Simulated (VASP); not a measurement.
# KF: NMR shieldings

What are the shielding tensors of KF? The cell is of the CsCl type, one of the forms listed for this formula. The start is a computed cell from the Materials Project.

Program: VASP 6.6.1. Level of theory: LDA; plane waves and PAW (K_sv, F), in the first sound run; inputs show where later runs differ. Results are calculated unless marked as measured.

### Step 1. The structure

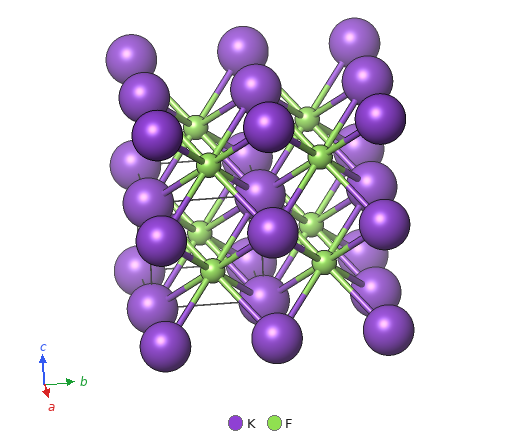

The starting structure, seen slightly off an axis (potassium purple, fluorine green). 2×2×2 cells are drawn. Some periodic images of atoms are drawn too.

Coordinates:

```
K F
1.0
     3.25895    0.00000    0.00000
     0.00000    3.25895    0.00000
     0.00000    0.00000    3.25895
K F
1 1
Cartesian
  0.0000 0.0000 0.0000
  1.6295 1.6295 1.6295
```

### Step 2. Ground state

A ground-state run shows first whether the cell has a gap, which the response steps need; its size sets how fine their mesh has to be.

INCAR reads:

```
SYSTEM = KF
PREC = Accurate
ENCUT = 520
EDIFF = 1E-07
NELM = 100
ISMEAR = 0
SIGMA = 0.01
LREAL = .FALSE.
ALGO = Normal
GGA = CA
NBANDS = 14
LORBIT = 11
LWAVE = .FALSE.
LCHARG = .FALSE.
KPAR = 4
```

POSCAR reads:

```
KF
1.0
    3.2589550000      0.0000000000      0.0000000000
    0.0000000000      3.2589550000      0.0000000000
    0.0000000000      0.0000000000      3.2589550000
K F
1 1
Direct
    0.0000000000      0.0000000000      0.0000000000
    0.5000000000      0.5000000000      0.5000000000
```

KPOINTS reads:

```
Automatic mesh
0
Gamma
6 6 6
0 0 0
```

Potentials, in the order of the species: K_sv and F (PBE family, release 64).

Launch:

```console
$ mpirun -np 4 vasp_std
```

The log of the run:

```text
[banner, memory and clock lines left out]
running    4 mpi-ranks, on    1 nodes
 distrk:  each k-point on    1 cores,    4 groups
 distr:  one band on    1 cores,    1 groups

 POSCAR found type information on POSCAR K F
 POSCAR found :  2 types and       2 ions
|                                                                             |
|               ----> ADVICE to this user running VASP <----                  |
|                                                                             |
|     You enforced a specific xc type in the INCAR file but a different       |
|     [... a line on the potential file left out ...]
|     I HOPE YOU KNOW WHAT YOU ARE DOING!                                     |
|                                                                             |

 LDA part: xc-table for (Slater(with rela. corr.)+CA(PZ))
 , standard interpolation
 POSCAR, INCAR and KPOINTS ok, starting setup
 FFT: planning ... GRIDC
 FFT: planning ... GRID_SOFT
 FFT: planning ... GRID
 WAVECAR not read
 entering main loop
       N       E                     dE             d eps       ncg     rms          rms(c)
DAV:   1     0.107811222166E+03    0.10781E+03   -0.85680E+03   560   0.113E+03
DAV:   2    -0.623347128640E+01   -0.11404E+03   -0.10431E+03   732   0.298E+02
DAV:   3    -0.994170201699E+01   -0.37082E+01   -0.36968E+01   666   0.491E+01
DAV:   4    -0.100294587450E+02   -0.87757E-01   -0.87701E-01   770   0.685E+00
DAV:   5    -0.100309601078E+02   -0.15014E-02   -0.15014E-02   678   0.795E-01    0.536E+00
DAV:   6    -0.906026372165E+01    0.97070E+00   -0.24238E+00   608   0.134E+01    0.419E+00
DAV:   7    -0.899243325974E+01    0.67830E-01   -0.92319E-02   678   0.253E+00    0.243E+00
DAV:   8    -0.895123525969E+01    0.41198E-01   -0.51838E-02   644   0.230E+00    0.378E-01
DAV:   9    -0.895138185683E+01   -0.14660E-03   -0.36160E-03   646   0.600E-01    0.114E-01
DAV:  10    -0.895132886792E+01    0.52989E-04   -0.29770E-04   702   0.166E-01    0.826E-02
DAV:  11    -0.895134535423E+01   -0.16486E-04   -0.25175E-05   658   0.522E-02    0.112E-02
DAV:  12    -0.895134056885E+01    0.47854E-05   -0.73185E-06   644   0.271E-02    0.204E-03
DAV:  13    -0.895134081398E+01   -0.24513E-06   -0.72406E-07   684   0.743E-03    0.234E-03
DAV:  14    -0.895134066353E+01    0.15046E-06   -0.27954E-07   632   0.474E-03    0.317E-04
DAV:  15    -0.895134066451E+01   -0.98612E-09   -0.11676E-08   280   0.953E-04
   1 F= -.89513407E+01 E0= -.89513407E+01  d E =-.118273E-36
```

It took 1.4 s on 4 MPI ranks of Intel Xeon 6975P-C (Granite Rapids), shared host; peak memory 0.47 GiB.

The logs omit lines about the potential files and the build; timing stands in the text.

Parts of OUTCAR (step 2):

```text
ion  position               nearest neighbor table
   1  0.000  0.000  0.000-   2 2.82   2 2.82   2 2.82   2 2.82   2 2.82   2 2.82   2 2.82   2 2.82

  LATTYP: Found a simple cubic cell.
 ALAT       =     3.2589550000

 Subroutine GETGRP returns: Found 48 space group operations
 (whereof 48 operations were pure point group operations)

The static configuration has the point symmetry O_h .

 Found     20 irreducible k-points:

   k-points           NKPTS =     20   k-points in BZ     NKDIM =     20   number of bands    NBANDS=     14

   dimension x,y,z NGX =    24 NGY =   24 NGZ =   24
   dimension x,y,z NGXF=    48 NGYF=   48 NGZF=   48

   ENCUT  =  520.0 eV  38.22 Ry    6.18 a.u.   6.06  6.06  6.06*2*pi/ulx,y,z

   NELECT =      16.0000    total number of electrons

 k-points in reciprocal lattice and weights: Automatic mesh
   0.00000000  0.00000000  0.00000000       0.005
   0.16666667  0.00000000  0.00000000       0.028
   0.33333333  0.00000000  0.00000000       0.028
   0.50000000  0.00000000  0.00000000       0.014
   0.16666667  0.16666667  0.00000000       0.056
   0.33333333  0.16666667  0.00000000       0.111
   0.50000000  0.16666667  0.00000000       0.056
   0.33333333  0.33333333  0.00000000       0.056
   0.50000000  0.33333333  0.00000000       0.056
[...]
0.50000000  0.50000000  0.33333333       0.028
   0.50000000  0.50000000  0.50000000       0.005

 average (electrostatic) potential at core
       1 -35.9900       2 -77.3188

 E-fermi :  -2.3998

 k-point     1 :       0.0000    0.0000    0.0000
  band No.  band energies     occupation
    ...
      4     -12.2300      2.00000
      5     -12.2300      2.00000
      6      -2.5375      2.00000
      7      -2.5375      2.00000
      8      -2.5375      2.00000
      9       3.4253      0.00000
     10       5.5904      0.00000
     11       5.5904      0.00000
     12      11.3858      0.00000
     13      11.3858      0.00000
    ...

 k-point     2 :       0.1667    0.0000    0.0000
  band No.  band energies     occupation
    ...
      4     -12.2006      2.00000
      5     -12.2006      2.00000
      6      -2.8967      2.00000
      7      -2.5658      2.00000
      8      -2.5658      2.00000
      9       4.1475      0.00000
     10       5.8083      0.00000
     11       6.2045      0.00000
     12      10.9160      0.00000
     13      10.9160      0.00000
    ...

 k-point     3 :       0.3333    0.0000    0.0000
  band No.  band energies     occupation
    ...
      4     -12.1409      2.00000
      5     -12.1409      2.00000
      6      -3.5021      2.00000
      7      -2.6254      2.00000
      8      -2.6254      2.00000
      9       5.6743      0.00000
     10       6.3228      0.00000
     11       7.4883      0.00000
     12      10.1794      0.00000
     13      10.1794      0.00000
    ...

  Total       -1.2403498     -1.2403498     -1.2403498      0.0000000      0.0000000     -0.0000000
  in kB      -57.4142490    -57.4142490    -57.4142490      0.0000000      0.0000000     -0.0000000
  external PRESSURE =     -57.4142490 kB  Pullay stress =       0.0000000 kB

  energy-cutoff  :      520.00
  volume of cell :       34.61
      direct lattice vectors                 reciprocal lattice vectors
     3.258955000  0.000000000  0.000000000     0.306846827  0.000000000  0.000000000
     0.000000000  3.258955000  0.000000000     0.000000000  0.306846827  0.000000000
     0.000000000  0.000000000  3.258955000     0.000000000  0.000000000  0.306846827

 POSITION                                       TOTAL-FORCE (eV/Angst)
 -----------------------------------------------------------------------------------
      0.00000      0.00000      0.00000         0.000000      0.000000      0.000000
      1.62948      1.62948      1.62948         0.000000      0.000000      0.000000
 -----------------------------------------------------------------------------------
    total drift:                                0.000000      0.000000     -0.000000

  FREE ENERGIE OF THE ION-ELECTRON SYSTEM (eV)
  ---------------------------------------------------
  free  energy   TOTEN  =        -8.9513406645 eV

  energy  without entropy=       -8.9513406645  energy(sigma->0) =       -8.95134066

 total charge
# of ion       s       p       d       tot
------------------------------------------
    1        1.952   5.517   0.030   7.499
    2        1.721   4.311   0.000   6.032
--------------------------------------------------
tot          3.672   9.828   0.030  13.531

[... 3 further parts left out ...]
```

The gap is read on the k-mesh alone, so it is an upper bound where the band edges lie off the mesh. The PAW data sets were made with PBE, though LDA sets exist; this is a small mismatch.

A gap read on the k-mesh alone can miss the band edges.

Numbers from this step:

- free energy (TOTEN): -8.951 eV
- Fermi energy: -2.400 eV
- pressure: -5.741 GPa
- gap on the k-mesh: 5.912 eV
- least direct gap on the k-mesh: 5.963 eV

The cell has a gap of 5.91 eV on this mesh and a pressure of -5.7 GPa, which holds the misfit of the given cell and coordinates with this functional, and any error of cutoff, mesh and data sets.

(Part 1 of 2 ends here.)

[Lines on the potential files, build, host, timing and source positions are cut from VASP's logs without a mark.]

[Logs are printed without paths, hosts, clocks, repeated set-up lines and the standing remarks that a program may print on its own settings, such as how far it seeks lower states.]

[Hosts, paths, dates, database ids (printed as entryN), source tags and the programs' standing remarks are cut or masked in the printed files.]
